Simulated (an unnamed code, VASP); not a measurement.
# InP: VASP beside the unnamed code, part 2 of 2

Aim: how closely do two programs agree when they are given the same cell, functional and k mesh?

VASP 6.6.1 and the unnamed code.

So far: Set-up; VASP: single point, PBE with D3(BJ).

The database entry behind the starting cell differs from later determinations by our own check (0.1 to 0.3 % short, probably kX units), so it need not match the best structure at ambient conditions.

**3. The unnamed code: single point, PBE with D3(BJ)**

Level of this step: the unnamed code beside VASP: Kohn-Sham DFT, plane waves, PBE with D3(BJ) (unnamed code).

The unnamed code runs on its default PAW (the set named soft_2) files.

The same cell, functional, mesh and smearing now go to the unnamed code, which takes its cutoff from its data sets.

Contents of input.yaml:

```yaml
crystal:
  lattice:
    - [8.2887056891, 0.0, 0.0]
    - [-4.1443528445, 7.1782296912, 0.0]
    - [0.0, 0.0, 24.0414124097]
  atoms:
    - { symbol: P, position: [0.5, 0.0, 0.33026346] }
    - { symbol: P, position: [0.5, 0.5, 0.33026346] }
    - { symbol: P, position: [0.0, 0.0, 0.33026346] }
    - { symbol: P, position: [0.0, 0.5, 0.33026346] }
    - { symbol: P, position: [0.66666667, 0.83333333, 0.4814175765] }
    - { symbol: P, position: [0.66666667, 0.33333333, 0.4814175765] }
    - { symbol: P, position: [0.16666667, 0.83333333, 0.4814175765] }
    - { symbol: P, position: [0.16666667, 0.33333333, 0.4814175765] }
    - { symbol: In, position: [0.16666667, 0.83333333, 0.36545118] }
    - { symbol: In, position: [0.16666667, 0.33333333, 0.36545118] }
    - { symbol: In, position: [0.66666667, 0.83333333, 0.36545118] }
    - { symbol: In, position: [0.66666667, 0.33333333, 0.36545118] }
    - { symbol: In, position: [0.33333333, 0.66666667, 0.5116810451] }
    - { symbol: In, position: [0.33333333, 0.16666667, 0.5116810451] }
    - { symbol: In, position: [0.83333333, 0.66666667, 0.5116810451] }
    - { symbol: In, position: [0.83333333, 0.16666667, 0.5116810451] }
hamiltonian:
  xc: pbe
  pseudopotentials: { kind: paw }
  dispersion: d3bj
kpoints:
  mp_grid: { grid: [2, 2, 1] }
scf:
  occupations: { method: gaussian, width: 0.05 }
  n_extra_bands: 8
efield:
  axis: 3
  dipole_correction: true
  ramp_width: 0.04
output:
  forces: true
  eigenvalues: true
```

Run with:

```
dft run input.yaml --threads 4 --pin off --max-ram 9216MiB --backend cpu --events-out ev --progress --plain --runs-dir out
```

Numbers of over 12 decimals in the logs are rounded to 6 here.

Output:

```text
scf.n_extra_bands = 8 over 72 filled bands (N_el = 144.0): the run solves 80 bands
Engine: dft, aarch64-unknown-linux-gnu
Pseudopotentials: kind: paw
Pseudopotential: P, paw, valence charge 5, recommended cutoff 420 eV (normal), P.paw
Pseudopotential: In, paw, valence charge 13, recommended cutoff 420 eV (normal), In.paw
Functional definition: PBE
  parameter kappa = 0.804
  parameter beta = 0.066725
  exchange = pbe_x(kappa = kappa, mu = beta*pi^2/3)
  correlation = pbe_c(beta = beta)
Crystal: 16 atoms, lattice volume = 1430.422 Å³
Basis set: ecut = 420 eV, 27915 PW (Γ), exchange–correlation on 120×120×324 points (8 copies of the dense FFT grid, shifted against one another)
Bands: 80, of which v1, the nominal top of the filled ones, is band 72 counted from 1 (71 counted from 0)
Symmetry: 24 space group operations
Space group: P3m1 (ITA 156), of the structure as read, at distance tolerance 1.1e-4 Å
k-points: 2 of 4
Non-local potential: P, projectors of the file, l = 0: 2, l = 1: 2, l = 2: 2
Non-local potential: In, projectors of the file, l = 0: 2, l = 1: 2, l = 2: 2, l = 3: 2
PAW form: soft (Blöchl's): semilocal exchange-correlation on the pseudo side does not see the compensation charge
PAW one-centre angular grid: P, 110 points (default); XC on 64 Gauss nodes
PAW one-centre angular grid: In, 590 points (default); XC on 64 Gauss nodes
Initial density: superposition of atomic densities (neutral atoms: chi_scale 0, normalization atom), corrected by the library's trained network
Initial wavefunctions: pseudopotential atomic-orbital guess
Functional: x = pbe(κ = 0.804, μ = 0.219515), c = pbe(β = 0.066725)
SCF iter   1: F=—  HF=-50828.546390 eV  |F-HF|=—  |Δ(HF+E_count)|=         —  Δρ=2.36e-3  dr2=9.51e-1  ethr=1.77e-3  p=0.778 e·Å  D=9.84e-2 V/Å  ΔV_dip=-2.37 eV  dr2_dipole=2.69e-1  V_vac-E_F(+/−)=3.08/5.45 eV  ⟨swp⟩=9.0  Hψ=758  notcnv=0
efield: sawtooth ramp at fractional position 0.9010 (placed from the atoms, in the widest stretch of the axis that holds none; the zero of the levels goes with the place), width 0.0400; the density the first Hamiltonian is built on has a dipole p = 0.778 e·Å; the dipole correction subtracts the counter field D = 9.84e-2 V/Å, which shifts the + side's vacuum level by -2.37 eV against the − side's; the planar-averaged density in the ramp window peaks in size at 1.6e-6 e/Å³
preconditioner: auto → Resta (q_TF=auto, 1.861 Å⁻¹)  ε∞=2.0  [insulator: Δε(μ)=0.436 eV  Ē_g=11.518 eV  σ=0.050 eV  W_gap=1.00  n_scr=176 (ndim 8)  ℏωp=11.8 eV  f_vac=0.655  D(μ)=0.00/eV (n_scr^D=0)  ε∞_Penn≈2.0  vacuum switching on, ρ_ref=9.6e-3 e/Å³]
SCF iter   2: F=—  HF=-50830.133097 eV  |F-HF|=—  |Δ(HF+E_count)|=    1.59e0  Δρ=1.60e-2  dr2=6.34e1  ethr=6.60e-4  p=1.319 e·Å  D=1.67e-1 V/Å  ΔV_dip=-4.01 eV  dr2_dipole=2.21e1  V_vac-E_F(+/−)=2.35/6.36 eV  ⟨swp⟩=3.5  Hψ=324  notcnv=0  defer=5  recentre
preconditioner: auto → LDOS  [insulator: Δε(μ)=0.133 eV  Ē_g=11.285 eV  σ=0.050 eV  W_gap=0.67  n_scr=176 (ndim 8)  ℏωp=11.8 eV  f_vac=0.655  D(μ)=31.15/eV (n_scr^D=188)  ε∞_Penn≈2.1  β→1.0]
SCF iter   3: F=—  HF=-50828.514917 eV  |F-HF|=—  |Δ(HF+E_count)|=    1.62e0  Δρ=1.97e-3  dr2=6.79e-1  ethr=6.60e-4  p=0.794 e·Å  D=1.00e-1 V/Å  ΔV_dip=-2.41 eV  dr2_dipole=1.91e-1  V_vac-E_F(+/−)=3.05/5.46 eV  ⟨swp⟩=4.5  Hψ=320  notcnv=0  defer=1
SCF iter   4: F=—  HF=-50828.471057 eV  |F-HF|=—  |Δ(HF+E_count)|=   4.39e-2  Δρ=1.60e-3  dr2=3.40e-1  ethr=4.72e-4  p=0.839 e·Å  D=1.06e-1 V/Å  ΔV_dip=-2.55 eV  dr2_dipole=8.57e-2  V_vac-E_F(+/−)=2.95/5.50 eV  ⟨swp⟩=2.5  Hψ=196  notcnv=0  defer=5
SCF iter   5: F=—  HF=-50828.439743 eV  |F-HF|=—  |Δ(HF+E_count)|=   3.13e-2  Δρ=1.09e-3  dr2=6.30e-2  ethr=2.36e-4  p=0.891 e·Å  D=1.13e-1 V/Å  ΔV_dip=-2.71 eV  dr2_dipole=6.69e-3  V_vac-E_F(+/−)=2.84/5.55 eV  ⟨swp⟩=2.0  Hψ=176  notcnv=0  defer=5
SCF iter   6: F=—  HF=-50828.645234 eV  |F-HF|=—  |Δ(HF+E_count)|=   2.05e-1  Δρ=4.69e-3  dr2=5.80e0  ethr=4.38e-5  p=1.005 e·Å  D=1.27e-1 V/Å  ΔV_dip=-3.06 eV  dr2_dipole=1.87e0  V_vac-E_F(+/−)=2.67/5.73 eV  ⟨swp⟩=3.0  Hψ=230  notcnv=0  defer=5  recentre
SCF iter   7: F=—  HF=-50828.439991 eV  |F-HF|=—  |Δ(HF+E_count)|=   2.05e-1  Δρ=9.45e-4  dr2=6.61e-2  ethr=4.38e-5  p=0.894 e·Å  D=1.13e-1 V/Å  ΔV_dip=-2.72 eV  dr2_dipole=1.23e-2  V_vac-E_F(+/−)=2.83/5.55 eV  ⟨swp⟩=2.5  Hψ=264  notcnv=0  defer=2
SCF iter   8: F=—  HF=-50828.458438 eV  |F-HF|=—  |Δ(HF+E_count)|=   1.84e-2  Δρ=2.27e-3  dr2=1.35e0  ethr=4.38e-5  p=0.940 e·Å  D=1.19e-1 V/Å  ΔV_dip=-2.86 eV  dr2_dipole=4.32e-1  V_vac-E_F(+/−)=2.73/5.59 eV  ⟨swp⟩=2.0  Hψ=199  notcnv=0  defer=2  recentre
SCF iter   9: F=—  HF=-50828.446138 eV  |F-HF|=—  |Δ(HF+E_count)|=   1.23e-2  Δρ=1.50e-3  dr2=6.08e-1  ethr=4.38e-5  p=0.931 e·Å  D=1.18e-1 V/Å  ΔV_dip=-2.83 eV  dr2_dipole=1.97e-1  V_vac-E_F(+/−)=2.75/5.58 eV  ⟨swp⟩=1.0  Hψ=158  notcnv=0  defer=2
SCF iter  10: F=—  HF=-50828.438504 eV  |F-HF|=—  |Δ(HF+E_count)|=   7.63e-3  Δρ=6.34e-4  dr2=9.06e-2  ethr=4.38e-5  p=0.880 e·Å  D=1.11e-1 V/Å  ΔV_dip=-2.68 eV  dr2_dipole=2.71e-2  V_vac-E_F(+/−)=2.84/5.52 eV  ⟨swp⟩=2.0  Hψ=195  notcnv=0  defer=2
SCF iter  11: F=—  HF=-50828.435927 eV  |F-HF|=—  |Δ(HF+E_count)|=   2.58e-3  Δρ=4.80e-4  dr2=5.12e-2  ethr=4.38e-5  p=0.883 e·Å  D=1.12e-1 V/Å  ΔV_dip=-2.69 eV  dr2_dipole=1.53e-2  V_vac-E_F(+/−)=2.84/5.52 eV  ⟨swp⟩=1.0  Hψ=192  notcnv=0  defer=2
SCF iter  12: F=—  HF=-50828.433604 eV  |F-HF|=—  |Δ(HF+E_count)|=   2.32e-3  Δρ=1.52e-4  dr2=5.38e-3  ethr=3.55e-5  p=0.890 e·Å  D=1.13e-1 V/Å  ΔV_dip=-2.71 eV  dr2_dipole=1.62e-3  V_vac-E_F(+/−)=2.82/5.53 eV  ⟨swp⟩=1.0  Hψ=158  notcnv=0  defer=2
SCF iter  13: F=—  HF=-50828.433399 eV  |F-HF|=—  |Δ(HF+E_count)|=   2.05e-4  Δρ=3.30e-5  dr2=2.26e-4  ethr=3.74e-6  p=0.893 e·Å  D=1.13e-1 V/Å  ΔV_dip=-2.71 eV  dr2_dipole=6.85e-5  V_vac-E_F(+/−)=2.81/5.53 eV  ⟨swp⟩=1.5  Hψ=172  notcnv=0  defer=2
SCF iter  14: F=—  HF=-50828.433376 eV  |F-HF|=—  |Δ(HF+E_count)|=   2.27e-5  Δρ=1.57e-5  dr2=5.05e-5  ethr=1.57e-7  p=0.892 e·Å  D=1.13e-1 V/Å  ΔV_dip=-2.71 eV  dr2_dipole=1.54e-5  V_vac-E_F(+/−)=2.81/5.53 eV  ⟨swp⟩=2.0  Hψ=201  notcnv=0  defer=2
SCF iter  15: F=—  HF=-50828.433739 eV  |F-HF|=—  |Δ(HF+E_count)|=   3.62e-4  Δρ=5.71e-6  dr2=6.92e-6  ethr=3.51e-8  p=0.892 e·Å  D=1.13e-1 V/Å  ΔV_dip=-2.71 eV  dr2_dipole=2.06e-6  V_vac-E_F(+/−)=2.81/5.53 eV  ⟨swp⟩=2.0  Hψ=176  notcnv=0  defer=2
SCF iter  16: F=—  HF=-50828.433738 eV  |F-HF|=—  |Δ(HF+E_count)|=   2.50e-7  Δρ=2.17e-6  dr2=9.43e-7  ethr=4.80e-9  p=0.892 e·Å  D=1.13e-1 V/Å  ΔV_dip=-2.71 eV  dr2_dipole=2.86e-7  V_vac-E_F(+/−)=2.81/5.53 eV  ⟨swp⟩=1.5  Hψ=223  notcnv=0  defer=2
SCF iter  17: F=-50828.433738 eV  HF=-50828.433738 eV  |F-HF|=1.78e-9  |Δ(HF+E_count)|=   2.57e-8  Δρ=3.39e-7  dr2=8.22e-9  ethr=6.94e-11  p=0.892 e·Å  D=1.13e-1 V/Å  ΔV_dip=-2.71 eV  dr2_dipole=1.97e-9  V_vac-E_F(+/−)=2.81/5.53 eV  ⟨swp⟩=10.0  Hψ=724  notcnv=0
SCF 1 converged in 17 iterations: F = -50828.433738 eV  dr2 = 8.22e-9
  greatest PAW one-centre occupation: 0.982 electrons in one spin orbital (limit 2), on the In atom at site 15 (counted from 0), in its partial waves of l = 2
SCF converged after 17 iterations
Free energy (F): -50828.433738 eV
Harris-Foulkes:  -50828.433738 eV  (|F-HF|=1.78e-9)
Internal energy: -50828.418376 eV  (E = F + TS)
E sigma→0 (E₀):  -50828.426057 eV
Entropy (-TS):   -0.015362 eV (-0.960 meV/atom)
Fermi energy:    -0.868337 eV
Dipole field:    D = 0.112798 V/Å  (p = 0.891672 e·Å, saw-weighted, corrected)
Work function:   Φ+ = 2.8150 eV   Φ− = 5.5268 eV
Levels:          The Fermi level and band energies are counted from a zero that moves with the ramp; work functions are not
--- Per-component energies (eV) ---
  E_band       = -1619.539929
  E_kinetic    = 2491.132982
  E_local      = -78797.818781  (includes V_loc(G=0)·N_el)
  E_nonlocal   = 3209.221164
  E_hartree    = 37617.496251
  E_xc         = -2204.822366
  E_vxc        = -1267.243125  (∫ρ·V_xc dr)
  E_paw        = -37793.838095  (= ΣΔE_a)
  E_vpaw       = -2486.608285  (= ΣTr[D̂ρ^β])
  E_aug_tail   = 0.000235  (compensation charges beyond the density's cutoff)
  E_efield     = 0.050290  (sawtooth field / dipole correction)
  E_vefield    = -3.220037  (∫n·V_field dr)
  E_ewald      = 24653.436144
  E_disp       = -3.276199  (pairwise vdW)
  E_smearing   = -0.015362  (= −TS)
  E_closure    = 0.000000  (closes the sum)
  Σ components = -50828.433738   (vs F -50828.433738, Δ=0.00e0)
--- Forces (eV/Å), atoms counted from 1 ---
  atom   1  P      0.00000000     0.00000000     0.53288329
  atom   2  P      0.00000000     0.00000000     0.53288329
  atom   3  P      0.00000000     0.00000000     0.53288329
  atom   4  P      0.00000000     0.00000000     0.53288329
  atom   5  P     -0.00000000     0.00000000     0.05300644
  atom   6  P     -0.00000000     0.00000000     0.05300644
  atom   7  P     -0.00000000    -0.00000000     0.05300644
  atom   8  P     -0.00000000     0.00000000     0.05300644
  atom   9  In     0.00000000    -0.00000000    -0.44932398
  atom  10  In     0.00000000    -0.00000000    -0.44932398
  atom  11  In    -0.00000000    -0.00000000    -0.44932398
  atom  12  In     0.00000000    -0.00000000    -0.44932398
  atom  13  In    -0.00000000     0.00000000    -0.13655985
  atom  14  In    -0.00000000    -0.00000000    -0.13655985
  atom  15  In    -0.00000000    -0.00000000    -0.13655985
  atom  16  In     0.00000000    -0.00000000    -0.13655985
  max |Σ_I F_I| component: 2.36e-5 eV/Å
--- Band table (eV) ---
  k-point 0: bands = [... 68 lower, -1.9737, -1.9737, -0.9116, -0.9116, -0.7861, -0.6903, -0.6903, -0.6903, ... 4 higher]
  k-point 1: bands = [... 68 lower, -1.6091, -1.6091, -1.4692, -1.4692, -0.8043, -0.8043, -0.5006, -0.5006, ... 4 higher]
```

Run time: 5.5 s. Hardware: 4 threads of Arm Neoverse V2, shared host; peak memory 1.8 GiB; 21 s of CPU time.

**4. Comparison**

Known differences besides the PAW data sets themselves: the data sets hold 144 valence electrons in the unnamed code (default PAW (the set named soft_2) files) and 64 in VASP; the cutoff is 420 eV in the unnamed code and 400 eV in VASP (PREC = Normal, projectors in real space); VASP leaves aspherical gradient terms in its spheres out (LASPH is not set), the unnamed code keeps them. Total energies have different zeros and are not compared.

Both answers:

| quantity | unnamed code | VASP | difference |
| --- | --- | --- | --- |
| gap on the k mesh (eV) | 0.107 | 0.105 | +0.002 |

Forces on 10 of the 16 atoms, picked by the larger force of the two programs (eV/Å; atoms numbered as in POSCAR):

| atom | unnamed code x, y, z | VASP x, y, z |
| --- | --- | --- |
| P1 | 0.000, 0.000, 0.533 | 0.000, 0.000, 0.402 |
| P2 | 0.000, 0.000, 0.533 | 0.000, 0.000, 0.402 |
| P3 | 0.000, 0.000, 0.533 | 0.000, 0.000, 0.402 |
| P4 | 0.000, 0.000, 0.533 | 0.000, 0.000, 0.402 |
| In9 | 0.000, 0.000, -0.449 | 0.000, 0.000, -0.360 |
| In10 | 0.000, 0.000, -0.449 | 0.000, 0.000, -0.360 |
| In11 | 0.000, 0.000, -0.449 | 0.000, 0.000, -0.360 |
| In12 | 0.000, 0.000, -0.449 | 0.000, 0.000, -0.360 |
| In13 | 0.000, 0.000, -0.137 | 0.000, 0.000, -0.020 |
| In15 | 0.000, 0.000, -0.137 | 0.000, 0.000, -0.020 |

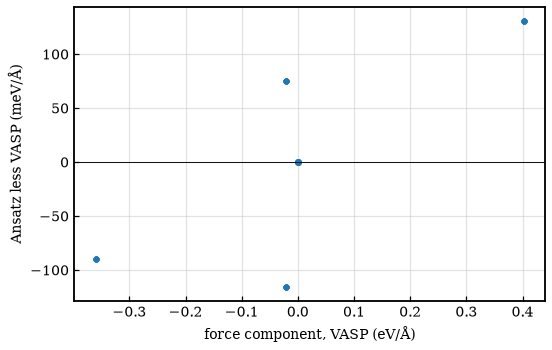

Difference of the force components against their size.

The forces differ by 61 meV/Å r.m.s., which is 39.0 % of the r.m.s. force of 0.16 eV/Å (both taken over all components).

**5. Further runs**

The difference is large enough to ask for its cause, so further runs change the set-up of one program at a time, as the table lists.

| run | r.m.s. force difference (meV/Å) |
| --- | --- |
| as above | 61 |
| unnamed code's larger PAW set (cutoff 620 eV) | 61 |
| norm-conserving potentials (cutoff 952 eV) | 58 |

Wall times of the further runs, in the table's order: the unnamed code 15 s and the unnamed code 21 s, on 4 threads of Arm Neoverse V2, shared host.

**6. What came out**

```json
{
 "r.m.s. force difference (single point, PBE with D3(BJ))": "61 meV/Å"
}
```

In words: The r.m.s. force difference is 61 meV/Å (single point, PBE with D3(BJ)), beyond the 12 meV/Å picked in this series as the mark of a large difference. For single point, PBE with D3(BJ): no further run halves the r.m.s. force difference; only the unnamed code's side was varied, and the unnamed code's runs with other potentials lie closer to each other than to VASP, which for this quantity points to VASP's side; this was not tested here. Differences of this kind measure data sets and numerical settings, not the functional's error against experiment.

[Lines on the potential files, build, host, timing and source positions are cut from VASP's logs without a mark.]

[Logs are printed without paths, hosts, clocks, repeated set-up lines and the standing remarks that a program may print on its own settings, such as how far it seeks lower states.]

[Hosts, paths, dates, database ids (printed as entryN), source tags and the programs' standing remarks are cut or masked in the printed files.]
